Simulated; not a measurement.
# Relaxation around Pt on the Si site in SiC

Pt on the Si site in SiC, a crystal with space group P6₃mc: charge state +1, in a supercell of 108 atoms whose total spin moment was set to 1 μB. The atoms were relaxed with r²SCAN.

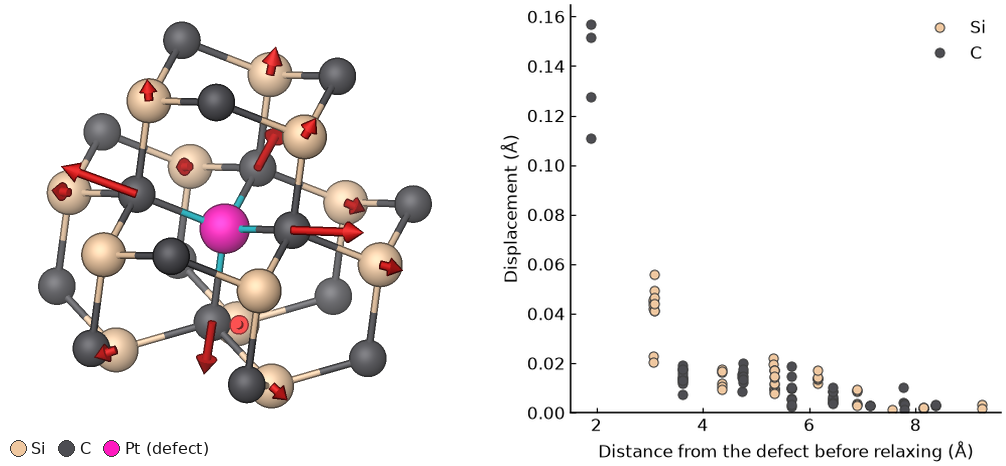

Left: the surroundings of the defect before relaxing, with arrows 10 times as long as the displacements. Right: how far each other atom moves.

The nearest neighbours of the Pt atom are four C. Their distance from it grows from 1.89 to 2.02 Å on average. The largest displacement of another atom is 0.16 Å; beyond 4.6 Å, half the shortest distance between a defect and its periodic image, no atom moves by more than 0.03 Å.

The run (relaxation of atoms, r2SCAN, spin-polarised, Si53PtC54, 108 atoms, charge +1, k-mesh 1×1×1, cutoff 500 eV) took 9.6 min on 4 threads of Arm Neoverse V1, shared host.
